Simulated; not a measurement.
# Atoms in VF₃

VF₃, trigonal, space group R3̄c (No. 167), with a = 5.129 Å and c = 13.368 Å. This is the relaxed structure, by PBEsol.

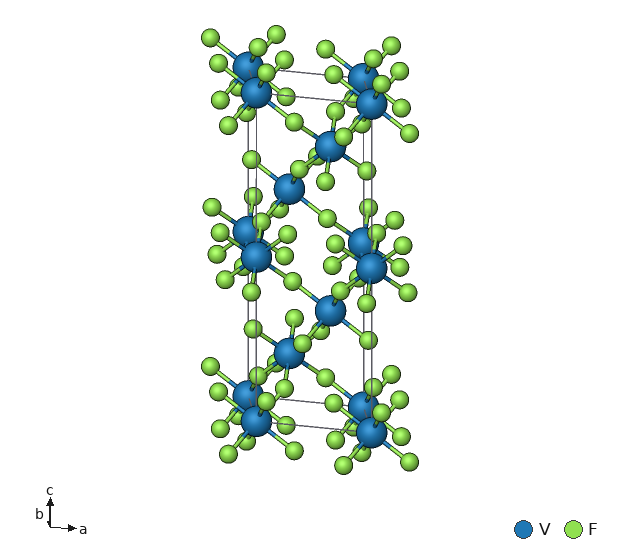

The frame is the conventional cell. Atoms beyond the cell are drawn where they complete the neighbours of those inside.

**By how many F atoms is V surrounded, and in which shape?** Six F, at the corners of a regular octahedron, 1.92 Å away.

**And seen from F: to which atoms is it bound?** To two V.

**Which formula do these two numbers give?** Each V has 6 bonds to F and each F has 2 to V, so there are 6/2 = 3 F for each V: VF₃.

The run says nothing on whether this crystal structure is the stable one.

Run time: 8.7 min on 4 threads of Arm Neoverse N1, shared host (cell relaxation, PBEsol, spin-polarised, VF3, 8 atoms, k-mesh 7×6×6, cutoff 420 eV).
